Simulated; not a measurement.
# Band structure of TiO₂

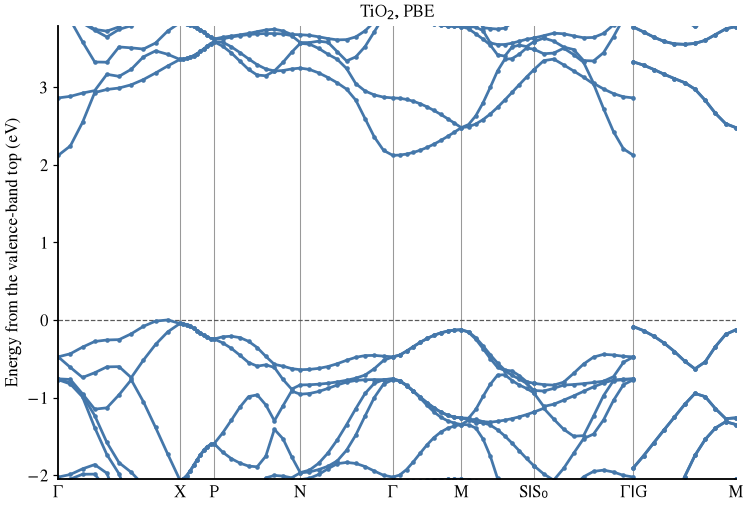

Anatase (TiO₂), tetragonal, space group I4₁/amd (No. 141), with a = 3.784 Å and c = 9.515 Å. These bands were taken from a PBE calculation by the program (a plane-wave cutoff of 420 eV and 8 × 8 × 8 k-points). Dots are the computed points. Zero is the top of the valence band.

Along this path the valence-band top lies between X and Γ (about 10 % of the way from X) and the conduction-band bottom at Γ. The gap between them is 2.12 eV and indirect; the smallest vertical gap is 2.46 eV, between Γ and M (about 50 % of the way from Γ). PBE as a rule gives too small a gap, so the measured one is probably larger.

Cost of the run (SCF and bands, PBE, TiO2, 6 atoms, k-mesh 8×8×8, cutoff 420 eV): 4 s of wall time on 1 × NVIDIA H100 80GB HBM3 (shared by up to 3 runs) with 3 threads of AMD EPYC 7R13 (Zen 3), shared host.
